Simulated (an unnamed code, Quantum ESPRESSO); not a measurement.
# KMgH3: heat capacity C_V against temperature, fitted and tested on a withheld row

System: KMgH3, 1 K, 1 Mg and 3 H in the cell, space group Pm-3m. Cell as run: a = 3.906, b = 3.906, c = 3.906 Å, angles 90.0, 90.0, 90.0°, 5 atoms.

Method: DFT LDA, scalar-relativistic, plane waves, GBRV ultrasoft pseudopotentials (Quantum ESPRESSO 7.5). Settings shared by all rows: cutoff 45 Ry, 6×6×6 k-mesh, fixed occupations, 2×2×2 q-mesh, acoustic sum rule “simple”, DOS mesh 12×12×12. QE GBRV and the unnamed code, PAW differ by 0.8 cm⁻¹ in the root mean square and by 2.4 cm⁻¹ at most, 0.2 % of the highest mode compared (acoustic modes at Γ left out; ph.x's values are those before the sum rule); the two use different potentials, and the cell was not relaxed for the second set. These are harmonic frequencies at zero temperature: anharmonic shifts and linewidths and thermal expansion are left out. The q mesh stands for a supercell only 7.8 Å across, so branches between the solved wavevectors are rough.

Harmonic thermodynamic functions per atom, summed over the density of states scaled to three modes an atom; melting is ignored.

Computed values, one withheld:

```
temperature (K)  heat capacity C_V (J/mol-atom/K)
              0                              0.00
             50                              2.10
            100                              5.90
            200                             10.68
            300                             14.30
            400                             16.98
            500                             18.90
            600                             20.26
            700                             21.25
            800                             21.97
            900                                 ?
           1000                             22.92
```

**Question.** What heat capacity C_V should the row at temperature = 900 K hold? Fit a suitable law to the other rows.

**Law.** At high temperature the harmonic heat capacity approaches 3R as C_V = 3R (1 − Θ²/20T²), a straight line in 1/T², with Θ the second-moment Debye temperature. Only rows above 0.85 × 3R are used. In symbols, C_V = c0 + c1 (10⁴/T²), with heat capacity C_V in J/mol-atom/K.

**Fit.** Least squares on 3 rows: the means are 0.0153443 for 10⁴/T² and 22.0467 for the value; the sums about the means are Sxx = 5.4281e-5 and Sxy = -0.00872296. So c1 = Sxy/Sxx = -160.699 and c0 = 22.0467 − c1 × 0.0153443 = 24.5125.

```
temperature (K)    10⁴/T²  computed     fit  computed − fit
            700  0.020408     21.25  21.233           0.017
            800  0.015625     21.97  22.002          -0.032
           1000      0.01     22.92  22.906           0.014
```

The intercept, 24.51, stands against 3R = 24.94 J/(mol K). From the slope, Θ = √(−20 × 10⁴ c1 / c0) = 1150 K. The 1/T⁴ term that the line leaves out flattens the slope, so this Θ is somewhat low.

**Prediction.** At temperature = 900 K, 10⁴/T² = 0.012346, so the law predicts 22.529 J/mol-atom/K. The computed value is 22.51 J/mol-atom/K, 0.019 below the prediction (0.1 % of it). The row lies between fitted rows, so this is an interpolation.

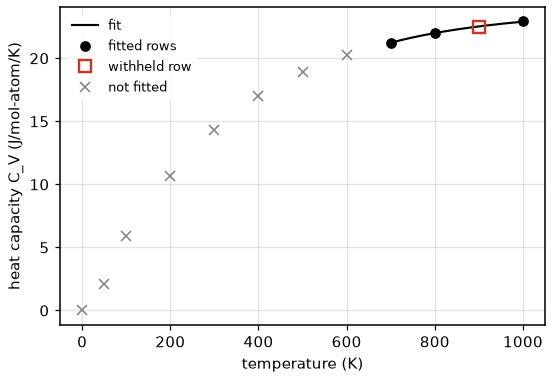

The rows, the fitted law and the withheld row.

Measured cost of this study's runs, whether or not they are used above (LDA, KMgH3, 5 atoms, k-mesh 6×6×6, cutoff 45 Ry), on shared hosts:

| program | run | q-mesh | hardware | wall time |
| --- | --- | --- | --- | --- |
| Quantum ESPRESSO's pw.x | SCF | – | 4 MPI ranks of Arm Neoverse V2 | 4.7 s |
| Quantum ESPRESSO's ph.x | phonons by linear response | 2×2×2 | 4 MPI ranks of Arm Neoverse V2 | 7.9 min |
| Quantum ESPRESSO's matdyn.x | phonon density of states | 2×2×2 | 1 thread of Arm Neoverse V2 | 27 s |

Each time is that of one step. Some steps read the files of earlier runs, which need not all be listed here.

[Host names and launcher messages were left out of these logs when they were recorded.]

[Logs are printed without paths, hosts, clocks, repeated set-up lines and the standing remarks that a program may print on its own settings, such as how far it seeks lower states.]

[Hosts, paths, dates, database ids (printed as entryN), source tags and the programs' standing remarks are cut or masked in the printed files.]
